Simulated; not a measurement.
# CaS: thermal expansion from first principles

Oldhamite (CaS) in the cubic space group Fm3̄m, a = 5.564 Å. Computed with LDA phonons from the program in the quasi-harmonic approximation.

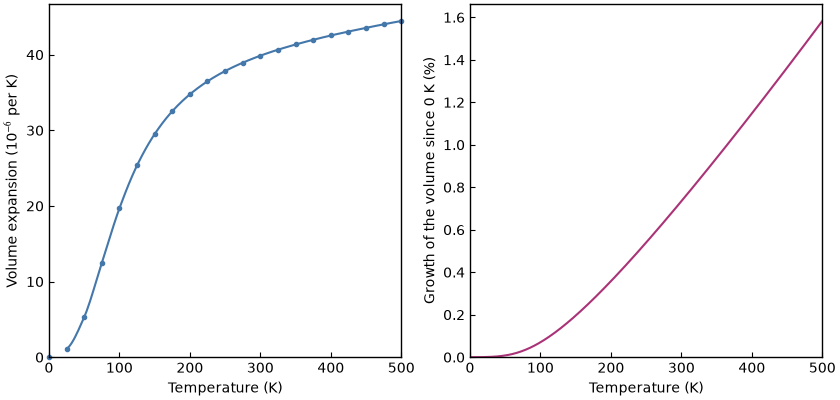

At 300 K the volume grows by 39.9 × 10⁻⁶ per kelvin, which is 13.3 × 10⁻⁶ for a length. From 0 to 500 K the volume grows by 1.58 % in all. The quasi-harmonic approximation behind this lets the phonons depend on the volume and on nothing else, which fails near melting.

Measured cost: 39 s on 4 threads of Intel Xeon Platinum 8488C (Sapphire Rapids), shared host (DFPT phonons, LDA, CaS, 2 atoms, k-mesh 8×8×8, cutoff 420 eV, q-mesh 4×4×4).
